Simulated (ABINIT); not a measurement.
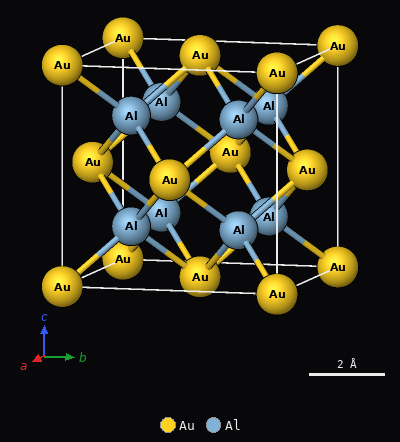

*The structure (ball-and-stick view of the cell 4 times as large as that of the calculation, set on its symmetry axes, seen slightly off an axis). An atom can appear more than once, as a periodic image.*

Run report: Al2Au, optical-spectrum calculation (part 1 of 2)

System: Al2Au (Fm-3m, 3 atoms in the cell).
Method: Kohn-Sham DFT of a periodic cell, PBEsol, PseudoDojo NC SR PBEsol v0.4.1 standard, no spin polarisation (ABINIT 10.8.3).

The structure derives from an entry of the Crystallography Open Database.

**Input**
```
# Datasets
ndtset 3

# Pseudopotentials
pp_dirpath "./"
pseudos "Au.upf, Al.upf"

# Structure
acell 4.2426406871 4.2426406871 4.2426406871 Angstrom
rprim
     0.0000000000     0.7071067812     0.7071067812
     0.7071067812     0.0000000000     0.7071067812
     0.7071067812     0.7071067812     0.0000000000
ntypat 2
znucl 79 13
natom 3
typat 1 2 2
xred
            0.0            0.0            0.0
            3/4            3/4            3/4
            1/4            1/4            1/4

# Plane-wave basis
ecut 870.764360 eV

# k points
ngkpt 8 8 8
nshiftk 4
shiftk
     0.5000000000     0.5000000000     0.5000000000
     0.5000000000     0.0000000000     0.0000000000
     0.0000000000     0.5000000000     0.0000000000
     0.0000000000     0.0000000000     0.5000000000
istwfk *1

# Exchange and correlation
ixc -116133

# Bands and occupations
occopt 7
tsmear 0.2 eV

# SCF cycle
nstep 80

# Output
iomode 3
prteig 0
prtebands 0

# Dataset 1: ground state
nband1 17
tolvrs1 1.0e-12
prtden1 1
prtwf1 0
kptopt1 1

# Dataset 2: empty bands at fixed density
iscf2 -3
getden2 1
nband2 22
nbdbuf2 4
tolwfr2 1.0e-12
nstep2 120
prtden2 0
kptopt2 1

# Dataset 3: wave functions and velocity matrix elements in the full zone
optdriver3 8
wfk_task3 "wfk_optics_fullbz"
getwfk3 2
nband3 18
kptopt3 1
prtevk3 1
inclvkb3 2
```

**File optic.abi**
```
&FILES
 ddkfile_1 = 'runo_DS3_1_EVK.nc',
 ddkfile_2 = 'runo_DS3_2_EVK.nc',
 ddkfile_3 = 'runo_DS3_3_EVK.nc',
 wfkfile = 'runo_DS3_WFK.nc'
/
&PARAMETERS
 broadening = 0.003675,
 domega = 0.002,
 maxomega = 0.8,
 scissor = 0.000000,
 tolerance = 0.002
/
&COMPUTATIONS
 num_lin_comp = 1,
 lin_comp = 11,
 num_nonlin_comp = 0
/
```

Launched with:
```bash
abinit run.abi > log 2>&1
optic optic.abi > optic.log 2>&1
```

**Output**
```
.Version 10.8.3 of ABINIT
 DATASET    1 : space group Fm -3 m (#225); Bravais cF (face-center cubic)
================================================================================
 Values of the parameters that define the memory need for DATASET  1.
     intxc =       0    ionmov =       0      iscf =       7    lmnmax =       7
     lnmax =       7     mgfft =      45  mpssoang =       4    mqgrid =    3001
     natom =       3  nloc_mem =       1    nspden =       1   nspinor =       1
    nsppol =       1      nsym =      48    n1xccc =    2501    ntypat =       2
    occopt =       7   xclevel =       2
       mpw =        3172          nfft =       91125          nkpt =          60
================================================================================
================================================================================

 DATASET    2 : space group Fm -3 m (#225); Bravais cF (face-center cubic)
================================================================================
 Values of the parameters that define the memory need for DATASET  2.
     intxc =       0    ionmov =       0      iscf =      -3    lmnmax =       7
     lnmax =       7     mgfft =      45  mpssoang =       4    mqgrid =    3001
     natom =       3  nloc_mem =       1    nspden =       1   nspinor =       1
    nsppol =       1      nsym =      48    n1xccc =    2501    ntypat =       2
    occopt =       7   xclevel =       2
       mpw =        3172          nfft =       91125          nkpt =          60
================================================================================
================================================================================

 DATASET    3 : space group Fm -3 m (#225); Bravais cF (face-center cubic)
================================================================================
 Values of the parameters that define the memory need for DATASET  3.
     intxc =       0    ionmov =       0      iscf =       7    lmnmax =       7
     lnmax =       7     mgfft =      45  mpssoang =       4    mqgrid =    3001
     natom =       3  nloc_mem =       1    nspden =       1   nspinor =       1
    nsppol =       1      nsym =      48    n1xccc =    2501    ntypat =       2
    occopt =       7   xclevel =       2
       mpw =        3172          nfft =       91125          nkpt =          60
================================================================================
================================================================================

--------------------------------------------------------------------------------
------------- Echo of variables that govern the present computation ------------
--------------------------------------------------------------------------------
 -outvars: echo values of preprocessed input variables --------
            acell      8.0174289493E+00  8.0174289493E+00  8.0174289493E+00 Bohr
              amu      1.96966540E+02  2.69815390E+01
             ecut      3.20000000E+01 Hartree
           getden1          0
           getden2          1
           getden3          0
           getwfk1          0
           getwfk2          0
           getwfk3          2
             iscf1          7
             iscf2         -3
             iscf3          7
              ixc     -116133
           jdtset        1    2    3
                       outvar_i_n : Printing only first  50 k-points.
         kptrlatt        8   -8    8     -8    8    8     -8   -8    8
          kptrlen      9.07068540E+01
            natom           3
            nband1         17
            nband2         22
            nband3         18
           nbdbuf1          0
           nbdbuf2          4
           nbdbuf3          0
           ndtset           3
            ngfft          45      45      45
             nkpt          60
            nstep1         80
            nstep2        120
            nstep3         80
             nsym          48
           ntypat           2
                       prtocc : prtvol=0, do not print more k-points.
                       prtocc : prtvol=0, do not print more k-points.
                       prtocc : prtvol=0, do not print more k-points.
           occopt           7
        optdriver1          0
        optdriver2          0
        optdriver3          8
           prtden1          1
           prtden2          0
           prtden3          1
        prtebands           0
           prteig           0
           prtevk1          0
           prtevk2          0
           prtevk3          1
            prtwf1          0
            prtwf2          1
            prtwf3          1
            rprim      0.0000000000E+00  7.0710678120E-01  7.0710678120E-01
                       7.0710678120E-01  0.0000000000E+00  7.0710678120E-01
                       7.0710678120E-01  7.0710678120E-01  0.0000000000E+00
           shiftk      5.00000000E-01  5.00000000E-01  5.00000000E-01
          spgroup         225
           tolvrs1     1.00000000E-12
           tolvrs2     0.00000000E+00
           tolvrs3     0.00000000E+00
           tolwfr1     0.00000000E+00
           tolwfr2     1.00000000E-12
           tolwfr3     0.00000000E+00
           tsmear      7.34986444E-03 Hartree
            typat      1  2  2
         wfk_task1          0
         wfk_task2          0
         wfk_task3          7
                       outvars : Printing only first  50 k-points.
           xangst      0.0000000000E+00  0.0000000000E+00  0.0000000000E+00
                       4.5000000001E+00  4.5000000001E+00  4.5000000001E+00
                       1.5000000000E+00  1.5000000000E+00  1.5000000000E+00
            xcart      0.0000000000E+00  0.0000000000E+00  0.0000000000E+00
                       8.5037675667E+00  8.5037675667E+00  8.5037675667E+00
                       2.8345891889E+00  2.8345891889E+00  2.8345891889E+00
             xred      0.0000000000E+00  0.0000000000E+00  0.0000000000E+00
                       7.5000000000E-01  7.5000000000E-01  7.5000000000E-01
                       2.5000000000E-01  2.5000000000E-01  2.5000000000E-01
            znucl       79.00000   13.00000

================================================================================

 chkinp: Checking input parameters for consistency, jdtset=   1.

 chkinp: Checking input parameters for consistency, jdtset=   2.

 chkinp: Checking input parameters for consistency, jdtset=   3.

================================================================================
== DATASET  1 ==================================================================

--- !DatasetInfo
iteration_state: {dtset: 1, }
dimensions: {natom: 3, nkpt: 60, mband: 17, nsppol: 1, nspinor: 1, nspden: 1, mpw: 3172, }
cutoff_energies: {ecut:  32.0, pawecutdg:  -1.0, }
electrons: {nelect:   2.50000000E+01, charge:   0.00000000E+00, occopt:   7.00000000E+00, tsmear:   7.34986444E-03, }
meta: {optdriver: 0, ionmov: 0, optcell: 0, iscf: 7, paral_kgb: 0, }
...

 Real(R)+Recip(G) space primitive vectors, cartesian coordinates (Bohr,Bohr^-1):
 R(1)=  0.0000000  5.6691784  5.6691784  G(1)= -0.0881962  0.0881962  0.0881962
 R(2)=  5.6691784  0.0000000  5.6691784  G(2)=  0.0881962 -0.0881962  0.0881962
 R(3)=  5.6691784  5.6691784  0.0000000  G(3)=  0.0881962  0.0881962 -0.0881962
 Unit cell volume ucvol=  3.6441006E+02 bohr^3
 Angles (23,13,12)=  6.00000000E+01  6.00000000E+01  6.00000000E+01 degrees

 getcut: wavevector=  0.0000  0.0000  0.0000  ngfft=  45  45  45
         ecut(hartree)=     32.000   => boxcut(ratio)=   2.15515

--- Pseudopotential description ------------------------------------------------
- pspini: atom type   1  psp file is ./Au.upf
  79.00000  19.00000  180301                  znucl, zion, pspdat
12 -116133 3 -1 1340                          pspcod,pspxc,lmax,lloc,mmax
     nproj     2     2     2     1

- pspini: atom type   2  psp file is ./Al.upf
  13.00000   3.00000  180301                  znucl, zion, pspdat
12 -116133 2 -1 1876                          pspcod,pspxc,lmax,lloc,mmax
     nproj     2     2     2     0

   8.39736822E+02                                ecore*ucvol(ha*bohr**3)
--------------------------------------------------------------------------------

================================================================================

--- !BeginCycle
iteration_state: {dtset: 1, }
solver: {iscf: 7, nstep: 80, nline: 4, wfoptalg: 0, }
tolerances: {tolvrs: 1.00E-12, }
...

     iter   Etot(hartree)      deltaE(h)  residm     vres2
 ETOT  1  -151.85833120034    -1.519E+02 1.124E-01 7.780E+02
 ETOT  2  -151.95298796301    -9.466E-02 4.334E-02 9.926E+02
 ETOT  3  -152.11084772246    -1.579E-01 4.209E-03 7.203E+00
 ETOT  4  -152.11167204203    -8.243E-04 2.046E-03 1.226E+00
 ETOT  5  -152.11182081122    -1.488E-04 9.010E-04 4.494E-03
 ETOT  6  -152.11182118716    -3.759E-07 9.719E-04 6.556E-04
 ETOT  7  -152.11182127017    -8.301E-08 3.804E-04 9.457E-06
 ETOT  8  -152.11182127193    -1.762E-09 5.297E-04 4.520E-07
 ETOT  9  -152.11182127201    -7.378E-11 1.486E-04 6.450E-09
 ETOT 10  -152.11182127201     1.990E-12 1.878E-04 2.205E-11
 ETOT 11  -152.11182127200     1.091E-11 1.098E-04 3.262E-14

 At SCF step   11       vres2   =  3.26E-14 < tolvrs=  1.00E-12 =>converged.

 Cartesian components of stress tensor (hartree/bohr^3)
  sigma(1 1)=  1.69853193E-05  sigma(3 2)=  0.00000000E+00
  sigma(2 2)=  1.69853193E-05  sigma(3 1)=  0.00000000E+00
  sigma(3 3)=  1.69853193E-05  sigma(2 1)=  0.00000000E+00
```
